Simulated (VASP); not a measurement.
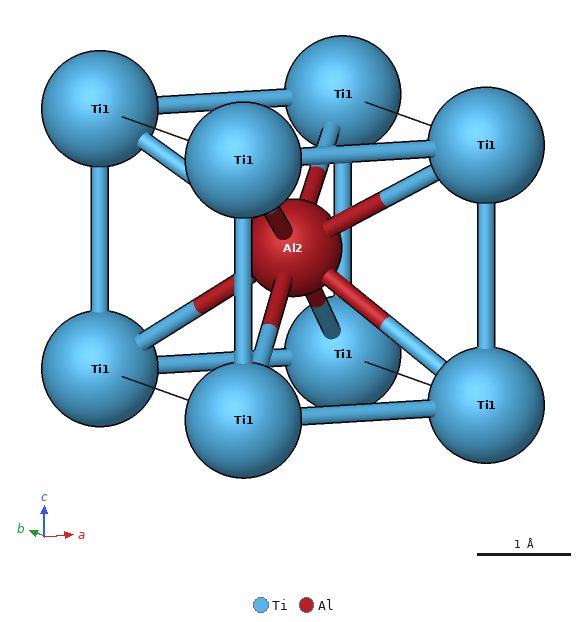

Fig. 1: The structure as given in the input (ball-and-stick view of the cell of the calculation, set on other vectors, seen slightly off an axis; atoms are numbered from 1 in the order of the input). An atom can appear more than once, as a periodic image.

Single-point calculation, with input and output: TiAl

System: TiAl (2 atoms in the cell).
Method: Kohn-Sham DFT of a periodic cell, PBEsol, VASP PAW PBE potentials, recommended, no spin polarisation (VASP 6.6.1).

The structure derives from an entry of the Crystallography Open Database. It belongs to a series of runs on one base structure; here: all Al atoms moved -0.100 Å, as atom 2 towards its neighbour atom 2 (Al) at 2.837 A.

## INCAR
```
  PREC = Accurate
  ENCUT = 520
  EDIFF = 1E-7
  ISMEAR = 0
  SIGMA = 0.15
  LREAL = False
  LASPH = True
  NELM = 100
  ALGO = Fast
  ISIF = 2
  LWAVE = False
  LCHARG = False
  GGA = PS
  NBANDS = 14
```

## KPOINTS
```
Automatic mesh
0
Gamma
  16 16 12
```

## POSCAR
```
TiAl
1.0
    2.8373000000      0.0000000000      0.0000000000
    0.0000000000      2.8373000000      0.0000000000
    0.0000000000      0.0000000000      4.0591000000
Ti Al
1 1
Direct
    0.0000000000      0.0000000000      0.0000000000
    0.5352447750      0.5000000000      0.5000000000
```

Machine: 1 thread of Intel Xeon (Granite Rapids), 192 GiB of memory available, shared host.

Run as:
```bash
cat potpaw_PBE.64/Ti_sv/POTCAR potpaw_PBE.64/Al/POTCAR > POTCAR
mpirun -np 1 vasp_std > vasp.out
```

## OSZICAR
```
N       E                     dE             d eps       ncg     rms          rms(c)
DAV:   1     0.994329848714E+02    0.99433E+02   -0.70952E+03 15888   0.108E+03
DAV:   2    -0.922330130654E+01   -0.10866E+03   -0.10437E+03 16422   0.300E+02
DAV:   3    -0.147817789998E+02   -0.55585E+01   -0.54097E+01 23974   0.654E+01
DAV:   4    -0.149417045649E+02   -0.15993E+00   -0.15932E+00 18258   0.984E+00
DAV:   5    -0.149478757603E+02   -0.61712E-02   -0.61680E-02 23512   0.179E+00    0.994E+00
RMM:   6    -0.133505277235E+02    0.15973E+01   -0.53784E+00 19475   0.219E+01    0.263E+00
RMM:   7    -0.132209861923E+02    0.12954E+00   -0.41328E-01 22349   0.577E+00    0.167E+00
RMM:   8    -0.132143801631E+02    0.66060E-02   -0.20391E-01 23410   0.268E+00    0.482E-01
RMM:   9    -0.132194528394E+02   -0.50727E-02   -0.60899E-02 23796   0.194E+00    0.388E-01
RMM:  10    -0.132226401283E+02   -0.31873E-02   -0.30579E-02 25857   0.107E+00    0.154E-01
RMM:  11    -0.132234889545E+02   -0.84883E-03   -0.90846E-03 26986   0.618E-01    0.741E-02
RMM:  12    -0.132239684697E+02   -0.47952E-03   -0.48132E-03 28103   0.395E-01    0.152E-02
RMM:  13    -0.132241756392E+02   -0.20717E-03   -0.19286E-03 28313   0.223E-01    0.268E-02
RMM:  14    -0.132243064178E+02   -0.13078E-03   -0.12803E-03 28364   0.165E-01    0.904E-03
RMM:  15    -0.132243671489E+02   -0.60731E-04   -0.57223E-04 28507   0.108E-01    0.100E-02
RMM:  16    -0.132244098691E+02   -0.42720E-04   -0.42529E-04 26905   0.847E-02    0.169E-03
RMM:  17    -0.132244309891E+02   -0.21120E-04   -0.20309E-04 26822   0.593E-02    0.456E-03
RMM:  18    -0.132244470974E+02   -0.16108E-04   -0.16156E-04 24709   0.434E-02    0.101E-02
RMM:  19    -0.132244552921E+02   -0.81947E-05   -0.79906E-05 24026   0.335E-02    0.121E-02
RMM:  20    -0.132244618988E+02   -0.66068E-05   -0.66331E-05 22493   0.265E-02    0.145E-02
RMM:  21    -0.132244653714E+02   -0.34726E-05   -0.33567E-05 21523   0.210E-02    0.155E-02
RMM:  22    -0.132244681155E+02   -0.27441E-05   -0.29275E-05 23361   0.217E-02    0.981E-03
RMM:  23    -0.132244695757E+02   -0.14602E-05   -0.14905E-05 22499   0.182E-02    0.566E-03
RMM:  24    -0.132244708739E+02   -0.12981E-05   -0.13082E-05 20692   0.132E-02    0.440E-03
RMM:  25    -0.132244715753E+02   -0.70140E-06   -0.69154E-06 18967   0.103E-02    0.411E-03
RMM:  26    -0.132244721866E+02   -0.61133E-06   -0.61928E-06 17820   0.811E-03    0.440E-03
RMM:  27    -0.132244725329E+02   -0.34632E-06   -0.34824E-06 16695   0.666E-03    0.512E-03
RMM:  28    -0.132244728496E+02   -0.31667E-06   -0.31039E-06 18476   0.655E-03    0.368E-03
RMM:  29    -0.132244730246E+02   -0.17502E-06   -0.17825E-06 17404   0.549E-03    0.283E-03
RMM:  30    -0.132244732004E+02   -0.17580E-06   -0.16109E-06 17200   0.491E-03    0.203E-03
RMM:  31    -0.132244733129E+02   -0.11246E-06   -0.95806E-07 16289   0.445E-03    0.123E-03
RMM:  32    -0.132244734049E+02   -0.91995E-07   -0.85393E-07 14761   0.362E-03
   1 F= -.13224473E+02 E0= -.13214044E+02  d E =-.208595E-01
```

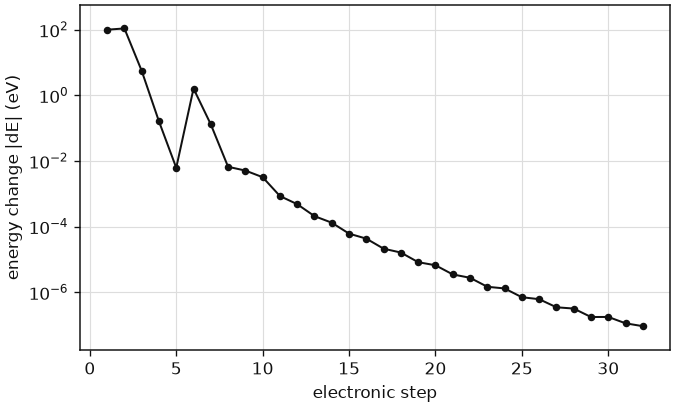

Fig. 2: Convergence of the self-consistent field: energy change |dE| against the electronic step. It takes 32 electronic steps. The density is held fixed in the first few steps, and dE rises again when its update begins.

## Parts of OUTCAR
```
PREC = Accurate
   ENCUT = 520
   EDIFF = 1E-7
   ISMEAR = 0
   LREAL = False
   LASPH = True
   NELM = 100
   ISIF = 2
   GGA = PS

 ion  position               nearest neighbor table
   1  0.000  0.000  0.000-   2 2.81   2 2.81   2 2.81   2 2.81   2 2.90   2 2.90   2 2.90   2 2.90

   2  0.535  0.500  0.500-   1 2.81   1 2.81   1 2.81   1 2.81   1 2.90   1 2.90   1 2.90   1 2.90

  LATTYP: Found a simple tetragonal cell.
 ALAT       =     2.8373000000
 C/A-ratio  =     1.4306206605

  Lattice vectors:

 A1 = (   2.8373000000,   0.0000000000,   0.0000000000)
 A2 = (   0.0000000000,   2.8373000000,   0.0000000000)
 A3 = (   0.0000000000,   0.0000000000,   4.0591000000)

Analysis of symmetry for initial positions (statically):
=====================================================================
 Subroutine PRICEL returns:
 Original cell was already a primitive cell.

 Routine SETGRP: Setting up the symmetry group for a
 simple tetragonal supercell.

 Subroutine GETGRP returns: Found  4 space group operations
 (whereof  4 operations were pure point group operations)
 out of a pool of 16 trial point group operations.

The static configuration has the point symmetry C_2v.

Analysis of symmetry for dynamics (positions and initial velocities):
=====================================================================
 Subroutine PRICEL returns:
 Original cell was already a primitive cell.

 Routine SETGRP: Setting up the symmetry group for a
 simple tetragonal supercell.

 Subroutine GETGRP returns: Found  4 space group operations
 (whereof  4 operations were pure point group operations)
 out of a pool of 16 trial point group operations.

The dynamic configuration has the point symmetry C_2v.

 Subroutine INISYM returns: Found  4 space group operations
 (whereof  4 operations are pure point group operations),
 and found     1 'primitive' translations

----------------------------------------------------------------------------------------

                                     Primitive cell

  volume of cell :      32.6769

  direct lattice vectors                    reciprocal lattice vectors
     2.837300000  0.000000000  0.000000000     0.352447750  0.000000000  0.000000000
     0.000000000  2.837300000  0.000000000     0.000000000  0.352447750  0.000000000
     0.000000000  0.000000000  4.059100000     0.000000000  0.000000000  0.246360031

  length of vectors
     2.837300000  2.837300000  4.059100000     0.352447750  0.352447750  0.246360031

  position of ions in fractional coordinates (direct lattice)
     0.000000000  0.000000000  0.000000000
     0.535244775  0.500000000  0.500000000

  ion indices of the primitive-cell ions
   primitive index   ion index
                 1           1
                 2           2

----------------------------------------------------------------------------------------

 KPOINTS: Automatic mesh

Automatic generation of k-mesh.
 Grid dimensions read from file:
 generate k-points for:   16   16   12

 Generating k-lattice:

  Cartesian coordinates                     Fractional coordinates (reciprocal lattice)
     0.022027984  0.000000000  0.000000000     0.062500000  0.000000000  0.000000000
     0.000000000  0.022027984  0.000000000     0.000000000  0.062500000  0.000000000
     0.000000000  0.000000000  0.020530003     0.000000000  0.000000000  0.083333333

  Length of vectors
     0.022027984  0.022027984  0.020530003

  Shift w.r.t. Gamma in fractional coordinates (k-lattice)
     0.000000000  0.000000000  0.000000000

 Subroutine IBZKPT returns following result:
 ===========================================

 Found    567 irreducible k-points:

 Following reciprocal coordinates:
            Coordinates               Weight
  0.000000  0.000000  0.000000      1.000000
  0.062500  0.000000  0.000000      2.000000
  0.000000  0.062500  0.000000      2.000000
  0.125000  0.000000  0.000000      2.000000
  0.000000  0.125000  0.000000      2.000000
  0.187500  0.000000  0.000000      2.000000
  0.000000  0.187500  0.000000      2.000000
  0.250000  0.000000  0.000000      2.000000
  0.000000  0.250000  0.000000      2.000000
  0.312500  0.000000  0.000000      2.000000
  0.000000  0.312500  0.000000      2.000000
  0.375000  0.000000  0.000000      2.000000
  0.000000  0.375000  0.000000      2.000000
  0.437500  0.000000  0.000000      2.000000
  0.000000  0.437500  0.000000      2.000000
  0.500000  0.000000  0.000000      1.000000
  0.000000  0.500000  0.000000      1.000000
  0.062500  0.062500  0.000000      4.000000
  0.125000  0.062500  0.000000      4.000000
 -0.062500  0.125000  0.000000      4.000000
  0.187500  0.062500  0.000000      4.000000
 -0.062500  0.187500  0.000000      4.000000
  0.250000  0.062500  0.000000      4.000000
 -0.062500  0.250000  0.000000      4.000000
 [... further k-points ...]
   k-points           NKPTS =    567   k-points in BZ     NKDIM =    567   number of bands    NBANDS=     14
   number of dos      NEDOS =    301   number of ions     NIONS =      2
   total plane-waves  NPLWV =  17280
   dimension x,y,z NGX =    24 NGY =   24 NGZ =   30
   dimension x,y,z NGXF=    48 NGYF=   48 NGZF=   60
   ions per type =               1   1
   NGX,Y,Z   is equivalent  to a cutoff of  14.06, 14.06, 12.29 a.u.
   NGXF,Y,Z  is equivalent  to a cutoff of  28.12, 28.12, 24.57 a.u.
 SYSTEM =  unknown system
   PREC   = accura    normal or accurate (medium, high low for compatibility)
   ISTART =      0    job   : 0-new  1-cont  2-samecut
   ICHARG =      2    charge: 1-file 2-atom 10-const
   ISPIN  =      1    spin polarized calculation?
   LNONCOLLINEAR =      F non collinear calculations
   LSORBIT =      F    spin-orbit coupling
   LASPH  =      T    aspherical Exc in radial PAW
   ENCUT  =  520.0 eV  38.22 Ry    6.18 a.u.   5.28  5.28  7.55*2*pi/ulx,y,z
   NELM   =    100;   NELMIN=  2; NELMDL= -5     # of ELM steps
   EDIFF  = 0.1E-06   stopping-criterion for ELM
   LREAL  =      F    real-space projection
   EDIFFG = 0.1E-05   stopping-criterion for IOM
   NSW    =      0    number of steps for IOM
   IBRION =     -1    ionic relax: 0-MD 1-quasi-New 2-CG
   NFREE  =      0    steps in history (QN), initial steepest desc. (CG)
   ISIF   =      2    stress and relaxation
   ISYM   =      2    0-nonsym 1-usesym 2-fastsym
   POTIM  = 0.5000    time-step for ionic-motion
   TEBEG  =    0.0;   TEEND  =   0.0 temperature during run
   PSTRESS=    0.0 pullay stress
   NELECT =      15.0000    total number of electrons
   NUPDOWN=      -1.0000    fix difference up-down
   EMIN   =  10.00;   EMAX   =-10.00  energy-range for DOS
   EFERMI =   0.00;   METHOD = LEGACY
   ISMEAR =     0;   SIGMA  =   0.15  broadening in eV -4-tet -1-fermi 0-gaus
   EFERMI_NEDOS =   21; number of points for ismear=-14 and -15
   IALGO  =     68    algorithm
   IMIX   =      4    mixing-type and parameters
     AMIX     =   0.40;   BMIX     =  1.00
     AMIX_MAG =   1.60;   BMIX_MAG =  1.00
  volume/ion in A,a.u.               =      16.34       110.26
  Fermi-wavevector in a.u.,A,eV,Ry     =   1.262870  2.386477 21.699109  1.594840
  Thomas-Fermi vector in A             =   2.396256
   LORBIT       =      0    0 simple, 1 ext, 2 COOP (PROOUT), +10 PAW based schemes
   GGA     = PS    functional components
   LHFCALC =     F    Hartree Fock is set to
   AEXX    =    0.0000 exact exchange contribution
   IVDW    =     0    specifies the selected vdW correction
   LEPSILON=     F    determine dielectric tensor
   LRPA    =     F    only Hartree local field effects (RPA)
 non-spin polarized calculation
 RMM-DIIS sequential band-by-band and
 Gauss-broadening in eV      SIGMA  =   0.15
  energy-cutoff  :      520.00
  volume of cell :       32.68
 maximum number of plane-waves:       900
 NGX is ok and might be reduce to    24
   NGX = 11   NGY = 11   NGZ = 15

 number of electron      15.0000002 magnetization

 Free energy of the ion-electron system (eV)
  ---------------------------------------------------
  ext. energy  EPLUGINS =         0.00000000
  ---------------------------------------------------
  free energy    TOTEN  =       -13.22447340 eV

  energy without entropy =      -13.20361390  energy(sigma->0) =      -13.21404365

 E-fermi :   8.1522     XC(G=0): -11.1080     alpha+bet :-16.1084

 val. band max:        8.1488967788   @ k =  -0.1250   0.3750   0.3333
 cond. band min:       8.1540980526   @ k =  -0.3125   0.3750   0.2500
 fundamental gap:      0.0052012738
 Fermi energy:         8.1522357856

 k-point     1 :       0.0000    0.0000    0.0000
  band No.  band energies     occupation
      1     -48.2581      2.00000
      2     -24.7503      2.00000
      3     -24.3218      2.00000
      4     -24.3217      2.00000
      5      -0.8300      2.00000
      6       6.3054      2.00000
      7       7.3256      2.00000
      8       7.8733      1.99145
      9      10.2694      0.00000
     10      10.2832      0.00000
     11      11.3774      0.00000
     12      14.3364      0.00000
     13      16.3867      0.00000
     14      16.3941      0.00000

 k-point     2 :       0.0625    0.0000    0.0000
  band No.  band energies     occupation
      1     -48.2560      2.00000
      2     -24.7482      2.00000
      3     -24.3397      2.00000
      4     -24.3202      2.00000
      5      -0.7537      2.00000
      6       6.3674      2.00000
      7       7.3541      2.00000
      8       7.8005      1.99909
      9      10.2822      0.00000
     10      10.3736      0.00000
     11      11.3013      0.00000
     12      14.3167      0.00000
     13      15.3266      0.00000
     14      16.4870      0.00000

 k-point     3 :       0.0000    0.0625    0.0000
  band No.  band energies     occupation
      1     -48.2560      2.00000
      2     -24.7482      2.00000
      3     -24.3398      2.00000
      4     -24.3201      2.00000
      5      -0.7536      2.00000
      6       6.3674      2.00000
      7       7.3541      2.00000
      8       7.7991      1.99913
      9      10.2837      0.00000
     10      10.3737      0.00000
     11      11.3013      0.00000
     12      14.3264      0.00000
     13      15.2904      0.00000
     14      16.5346      0.00000

 k-point     4 :       0.1250    0.0000    0.0000
  band No.  band energies     occupation
      1     -48.2500      2.00000
      2     -24.7422      2.00000
      3     -24.3908      2.00000
      4     -24.3159      2.00000
      5      -0.5264      2.00000
      6       6.5409      2.00000
      7       7.4200      2.00000
      8       7.6102      2.00000
      9      10.3188      0.00000
     10      10.6228      0.00000
     11      11.0962      0.00000
     12      13.7792      0.00000
     13      14.4345      0.00000
     14      16.7718      0.00000

 k-point     5 :       0.0000    0.1250    0.0000
  band No.  band energies     occupation
      1     -48.2500      2.00000
      2     -24.7422      2.00000
      3     -24.3909      2.00000
      4     -24.3157      2.00000
      5      -0.5262      2.00000
      6       6.5410      2.00000
      7       7.4204      2.00000
      8       7.6056      2.00000
      9      10.3204      0.00000
     10      10.6265      0.00000
     11      11.0960      0.00000
     12      13.8000      0.00000
     13      14.3949      0.00000
     14      16.8168      0.00000

 [... the levels of 18 k-points are left out ...]

 k-point    24 :      -0.0625    0.2500    0.0000
  band No.  band energies     occupation
      1     -48.2282      2.00000
      2     -24.7205      2.00000
      3     -24.5535      2.00000
      4     -24.3189      2.00000
      5       0.4337      2.00000
      6       7.0236      2.00000
      7       7.1049      2.00000
      8       7.4062      2.00000
      9      10.1842      0.00000
     10      10.4190      0.00000
     11      11.7391      0.00000
     12      11.7991      0.00000
     13      14.3339      0.00000
     14      16.8214      0.00000

 [... further k-points ...]

------------------------ aborting loop because EDIFF is reached ----------------------------------------

  FORCE on cell =-STRESS in cart. coord.  units (eV):
  Direction    XX          YY          ZZ          XY          YZ          ZX
  --------------------------------------------------------------------------------------
  -------------------------------------------------------------------------------------
  Total       -0.8357622     -0.8070723     -0.5819778      0.0000000      0.0000000      0.0000000
  in kB      -40.9782175    -39.5715229    -28.5349234      0.0000000      0.0000000      0.0000000
  external PRESSURE =     -36.3615546 kB  Pullay stress =       0.0000000 kB

 VOLUME and BASIS-vectors are now :
 -----------------------------------------------------------------------------
  energy-cutoff  :      520.00
  volume of cell :       32.68
      direct lattice vectors                 reciprocal lattice vectors
     2.837300000  0.000000000  0.000000000     0.352447750  0.000000000  0.000000000
     0.000000000  2.837300000  0.000000000     0.000000000  0.352447750  0.000000000
     0.000000000  0.000000000  4.059100000     0.000000000  0.000000000  0.246360031

 POSITION                                       TOTAL-FORCE (eV/Angst)
 -----------------------------------------------------------------------------------
      0.00000      0.00000      0.00000         0.426010      0.000000      0.000000
      1.51865      1.41865      2.02955        -0.426010      0.000000      0.000000
 -----------------------------------------------------------------------------------
    total drift:                                0.000057     -0.000000      0.000000

  FREE ENERGIE OF THE ION-ELECTRON SYSTEM (eV)
  ---------------------------------------------------
  free  energy   TOTEN  =       -13.2244734049 eV

  energy  without entropy=      -13.2036139012  energy(sigma->0) =      -13.21404365
```

## CONTCAR
```
TiAl
   1.00000000000000
     2.8372999999999999    0.0000000000000000    0.0000000000000000
     0.0000000000000000    2.8372999999999999    0.0000000000000000
     0.0000000000000000    0.0000000000000000    4.0590999999999999
  Ti              Al
     1     1
Direct
     0.0000000000000000    0.0000000000000000    0.0000000000000000
     0.5352447750000024    0.5000000000000000    0.5000000000000000

  0.00000000E+00  0.00000000E+00  0.00000000E+00
  0.00000000E+00  0.00000000E+00  0.00000000E+00
```

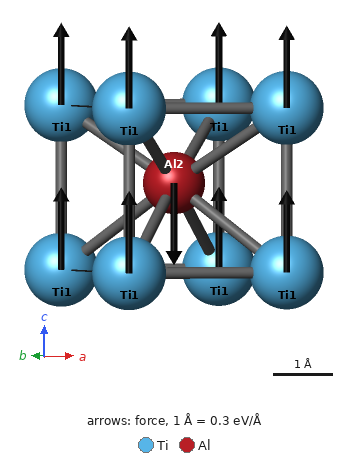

Fig. 3: Forces on the atoms as black arrows (ball-and-stick view of the cell of the calculation, set on other vectors, seen at an oblique angle; atoms are numbered from 1 in the order of the input). The largest act on Ti1 (0.43 eV/Å); Al2 (0.43 eV/Å). The geometry is not a stationary point of this energy.

## Results in brief

```tsv
quantity	value
outcome	converged
space group (tolerance 0.01 Å)	Pmm2 (25)
electrons treated	15
free energy	−13.2245 eV
gap on the k-point mesh	none (metallic)
pressure	−3.64 GPa
largest force (length of the vector)	0.426 eV/Å
wall time	3.2 min
peak memory	0.37 GiB
```
